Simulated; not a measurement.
# Run report: CoSI, single-point calculation

CoSI (Cm, 3 atoms in the cell), computed with DFT r2SCAN, scalar-relativistic, plane waves, PAW, no spin polarisation.

The structure derives from a Materials Project entry. Figures and captions count atoms from 1; the log counts them from 0 in places.

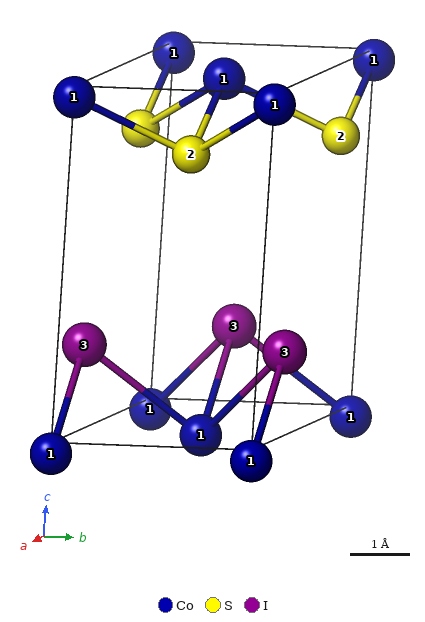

*The structure (ball-and-stick view of the cell 2 times as large as that of the calculation, set on its symmetry axes, seen slightly off an axis; atoms are numbered from 1 in the order of the input). An atom can appear more than once, as a periodic image.*

Key numbers

```csv
quantity,value
outcome,converged
space group (tolerance 0.01 Å),Cm (8)
electrons treated,40
free energy,−13565.7635 eV
Fermi energy,9.494 eV
gap on the k-point mesh,none (metallic)
pressure,−0.21 GPa
largest force (length of the vector),0.506 eV/Å
hardware,"1 thread of Arm Neoverse N1, 98 GiB of memory available, shared host"
wall time,2.7 min
peak memory,0.61 GiB
```

Notes

The run has no spin polarisation, so a magnetic state may lie lower.

The input
```yaml
crystal:
  lattice:
    - [3.075188, -1.774254, 0.0]
    - [3.075188, 1.774254, 0.0]
    - [-1.445951, 0.0, 5.943419]
  atoms:
    - { symbol: Co, position: [0.004062, 0.004062, 0.032008] }
    - { symbol: S, position: [0.711995, 0.711995, 0.207964] }
    - { symbol: I, position: [0.276018, 0.276018, 0.760029] }
basis:
  ecutwfc: 500
  fft_grid_basis: typed
kpoints:
  mp_grid: { grid: [10, 10, 6] }
hamiltonian:
  xc: r2scan
  pseudopotentials: { kind: paw }
scf:
  occupations: { method: gaussian, width: 0.05 }
output:
  forces: true
  stress: true
  eigenvalues: true
  bader: true
  write_density: true
  volumetric_format: npy
  elf: true
```

Run as:
```bash
dft run input.yaml --threads 1 --pin off --max-ram 2560MiB --backend cpu --events-out ev --progress --plain --runs-dir out
```

Log
```
Engine: dft, aarch64-unknown-linux-gnu
Pseudopotentials: kind: paw
Pseudopotential: Co, paw, valence charge 17, recommended cutoff 500 eV (meta_gga), Co.paw
Pseudopotential: S, paw, valence charge 6, recommended cutoff 500 eV (meta_gga), S.paw
Pseudopotential: I, paw, valence charge 17, recommended cutoff 500 eV (meta_gga), I.paw
Functional definition: r2SCAN
  parameter k0 = 0.174
  parameter k1 = 0.065
  parameter a1 = 4.9479
  exchange = r2scan_x(k0 = k0, k1 = k1, a1 = a1)
  correlation = r2scan_c
Crystal: 3 atoms, lattice volume = 64.857 Å³
Basis set: ecut = 500 eV, 1659 PW (Γ), exchange–correlation on 108×108×180 points (64 copies of the dense FFT grid, shifted against one another)
Bands: 24, of which v1, the nominal top of the filled ones, is band 20 counted from 1 (19 counted from 0)
Symmetry: 2 space group operations
Space group: Cm (ITA 8), of the structure as read, at distance tolerance 4.0e-5 Å
k-points: 172 of 600 (time reversal used)
Non-local potential: Co, projectors of the file, l = 0: 3, l = 1: 2, l = 2: 3, l = 3: 1
Non-local potential: S, projectors of the file, l = 0: 2, l = 1: 2, l = 2: 2
Non-local potential: I, projectors of the file, l = 0: 2, l = 1: 2, l = 2: 2, l = 3: 2
PAW form: soft (Blöchl's): semilocal exchange-correlation on the pseudo side does not see the compensation charge
PAW frozen core: Co, regenerated for the run's functional (the file was generated under x = pbe(κ = 0.804, μ = 0.2195149727645171), c = pbe(β = 0.06672455060314922))
PAW frozen core: S, regenerated for the run's functional (the file was generated under x = pbe(κ = 0.804, μ = 0.2195149727645171), c = pbe(β = 0.06672455060314922))
PAW frozen core: I, regenerated for the run's functional (the file was generated under x = pbe(κ = 0.804, μ = 0.2195149727645171), c = pbe(β = 0.06672455060314922))
PAW one-centre angular grid: Co, 590 points (default); XC on 160 Gauss nodes
PAW one-centre angular grid: S, 302 points (default); XC on 160 Gauss nodes
PAW one-centre angular grid: I, 590 points (default); XC on 160 Gauss nodes
Initial density: superposition of atomic densities (neutral atoms: chi_scale 0, normalization atom), corrected by the library's trained network
Initial wavefunctions: pseudopotential atomic-orbital guess
Functional: x = r2scan, c = r2scan; τ floored in thin density (d = 2e-4 eV/Å³)
SCF iter   1: F=—  HF=-13565.641475 eV  |F-HF|=—  |Δ(HF+E_count)|=         —  Δρ=1.13e-2  dr2=2.87e-2  dr2_τ=7.37e-2  ethr=1.77e-3  ⟨swp⟩=6.2  Hψ=19860  notcnv=0
preconditioner: auto → LDOS  [metal: Δε(μ)=0.016 eV  Ē_g=8.496 eV  σ=0.050 eV  W_gap=0.18  n_scr=20 (ndim 8)  ℏωp=21.6 eV  f_vac=0.069  D(μ)=0.75/eV (n_scr^D=2)  β→1.0]
SCF iter   2: F=—  HF=-13565.768000 eV  |F-HF|=—  |Δ(HF+E_count)|=   1.27e-1  Δρ=8.58e-3  dr2=4.04e-2  dr2_τ=3.31e-4  ethr=7.17e-5  ⟨swp⟩=3.0  Hψ=9948  notcnv=0
SCF iter   3: F=—  HF=-13565.767431 eV  |F-HF|=—  |Δ(HF+E_count)|=   5.69e-4  Δρ=9.08e-3  dr2=4.60e-2  dr2_τ=5.65e-4  ethr=7.17e-5  ⟨swp⟩=3.7  Hψ=8421  notcnv=0
SCF iter   4: F=—  HF=-13565.763776 eV  |F-HF|=—  |Δ(HF+E_count)|=   3.66e-3  Δρ=1.54e-3  dr2=1.84e-3  dr2_τ=1.03e-4  ethr=7.17e-5  ⟨swp⟩=2.0  Hψ=5287  notcnv=0
SCF iter   5: F=—  HF=-13565.763479 eV  |F-HF|=—  |Δ(HF+E_count)|=   2.97e-4  Δρ=5.52e-4  dr2=1.20e-4  dr2_τ=2.79e-6  ethr=4.60e-6  ⟨swp⟩=1.8  Hψ=5605  notcnv=0
SCF iter   6: F=—  HF=-13565.763455 eV  |F-HF|=—  |Δ(HF+E_count)|=   2.38e-5  Δρ=6.76e-5  dr2=1.52e-6  dr2_τ=2.17e-7  ethr=2.99e-7  ⟨swp⟩=2.0  Hψ=5665  notcnv=0
SCF iter   7: F=—  HF=-13565.763465 eV  |F-HF|=—  |Δ(HF+E_count)|=   9.79e-6  Δρ=2.83e-5  dr2=2.87e-7  dr2_τ=9.72e-9  ethr=3.80e-9  ⟨swp⟩=2.0  Hψ=7572  notcnv=0
SCF iter   8: F=-13565.763465 eV  HF=-13565.763465 eV  |F-HF|=7.14e-9  |Δ(HF+E_count)|=   7.50e-8  Δρ=5.18e-6  dr2=1.29e-8  dr2_τ=2.95e-10  ethr=2.50e-10  ⟨swp⟩=6.7  Hψ=17762  notcnv=0
SCF 1 converged in 8 iterations: F = -13565.763465 eV  dr2 = 1.29e-8
  greatest PAW one-centre occupation: 1.003 electrons in one spin orbital (limit 2), on the Co atom at site 0 (counted from 0), in its partial waves of l = 1
SCF converged after 8 iterations
Free energy (F): -13565.763465 eV
Harris-Foulkes:  -13565.763465 eV  (|F-HF|=7.14e-9)
Internal energy: -13565.762603 eV  (E = F + TS)
E sigma→0 (E₀):  -13565.763034 eV
Entropy (-TS):   -0.000862 eV (-0.287 meV/atom)
Fermi energy:    9.493527 eV
--- Per-component energies (eV) ---
  E_band       = -761.303155
  E_kinetic    = 748.896289
  E_local      = -6778.861297  (includes V_loc(G=0)·N_el)
  E_nonlocal   = 397.185102
  E_hartree    = 3123.581543
  E_xc         = -369.352835
  E_vxc        = -462.279311  (∫ρ·V_xc dr)
  E_paw        = -6972.516712  (= ΣΔE_a)
  E_vpaw       = -940.232302  (= ΣTr[D̂ρ^β])
  E_aug_tail   = 0.000011  (compensation charges beyond the density's cutoff)
  E_vtau       = 26.834042  (kinetic-family band-sum trace: ∫τ·v_τ [+ j·A + Jᵃ·Aᵃ] dr)
  E_ewald      = -3714.362784
  E_core_change = -0.331920  (= ΣΔE_core)
  E_smearing   = -0.000862  (= −TS)
  E_closure    = -0.000000  (closes the sum)
  Σ components = -13565.763465   (vs F -13565.763465, Δ=0.00e0)
--- Forces (eV/Å), atoms counted from 1 ---
  atom   1  Co     0.03308121     0.00000000    -0.50479047
  atom   2  S      0.02569727    -0.00000000     0.33206160
  atom   3  I     -0.05876828    -0.00000000     0.17271389
  max |Σ_I F_I| component: 1.50e-5 eV/Å
--- Stress (GPa, compression-positive) ---
       -1.031584      -0.000000       0.010617
       -0.000000      -0.311111       0.000000
        0.010625       0.000000       0.700116
  P = ⅓ Tr σ = -0.2142 GPa (-2.142 kbar)
--- Band table (eV; the first three rows and the last of 172) ---
  k-point 0: bands = ["-89.1295", "-51.0430", "-51.0380", "-50.8998", "-37.4666", "-37.4656", "-37.4640", "-37.4550", "-37.4537", "-6.2531", "-3.9429", "3.1921", "5.5559", "5.5833", "7.4842", "7.5404", "7.5512", "8.8236", "8.9326", "9.5015", "11.0562", "11.1565", "14.7926", "15.9708"]
  k-point 1: bands = ["-89.1295", "-51.0430", "-51.0380", "-50.8998", "-37.4666", "-37.4656", "-37.4640", "-37.4550", "-37.4537", "-6.2191", "-4.0255", "3.4436", "5.5666", "5.5817", "7.3041", "7.5417", "7.5527", "8.8280", "8.8740", "9.2598", "11.1091", "11.1443", "14.8946", "16.2784"]
  k-point 2: bands = ["-89.1295", "-51.0430", "-51.0380", "-50.8998", "-37.4666", "-37.4656", "-37.4640", "-37.4550", "-37.4537", "-6.1447", "-4.1927", "4.0735", "5.5786", "5.5885", "6.7411", "7.5448", "7.5554", "8.7628", "8.8269", "8.9171", "11.1203", "11.2079", "15.0764", "16.7453"]
  k-point 171: bands = ["-89.1293", "-51.0471", "-51.0391", "-50.8994", "-37.4677", "-37.4658", "-37.4628", "-37.4515", "-37.4465", "-4.4060", "-3.6425", "2.6696", "4.0549", "5.7089", "5.8987", "6.4864", "6.6167", "7.8796", "7.9380", "8.1949", "10.1788", "10.5509", "14.0105", "15.8535"]
--- Bader charges: 3 sites ---
  site symbol  charge [e]  shift [e]
     0     Co      0.7111     0.0087
     1      S     -0.5685     0.0037
     2      I     -0.1426     0.0050
  estimated error of the sums over rays = 3.0e-4 e
```

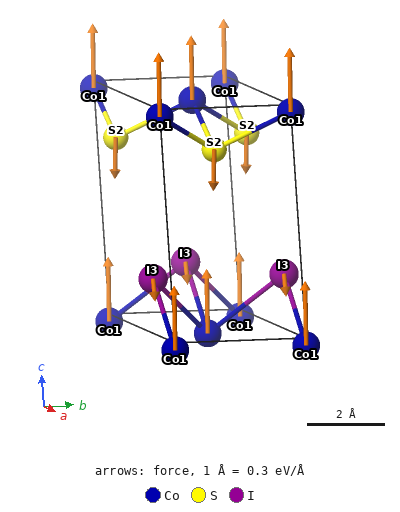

*Forces on the atoms as orange arrows (ball-and-stick view of the cell 2 times as large as that of the calculation, set on its symmetry axes, seen slightly off an axis; atoms are numbered from 1 in the order of the input).*

The largest act on Co1 (0.51 eV/Å); S2 (0.33 eV/Å); I3 (0.18 eV/Å). The geometry is not a stationary point of this energy.

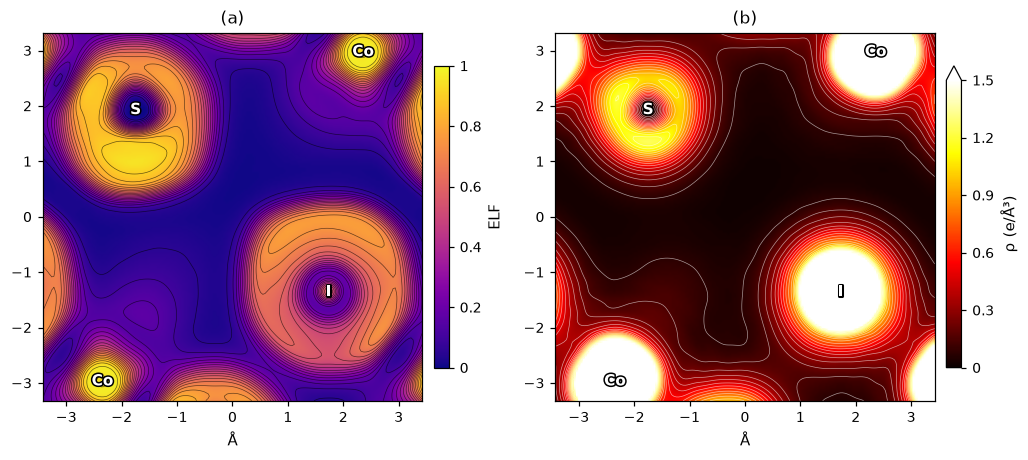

*(a) ELF; (b) valence electron density on the (010) plane of the conventional cell.*

The section cuts through Co, S and I sites. Away from the nuclei the density in this plane falls to 0.01 e/Å³ at its lowest. The strong features right at Co lie inside the PAW spheres (semicore, d or f shells) and say nothing about bonding. Core electrons are frozen (PAW), so the fields are smoothed inside the atomic spheres.

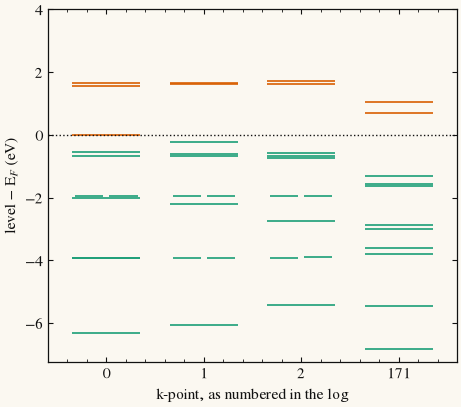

*Kohn–Sham levels near the Fermi level (dotted) at the few k-points that the log prints; levels within 0.02 eV of each other stand side by side.*

The system is metallic on the full mesh.
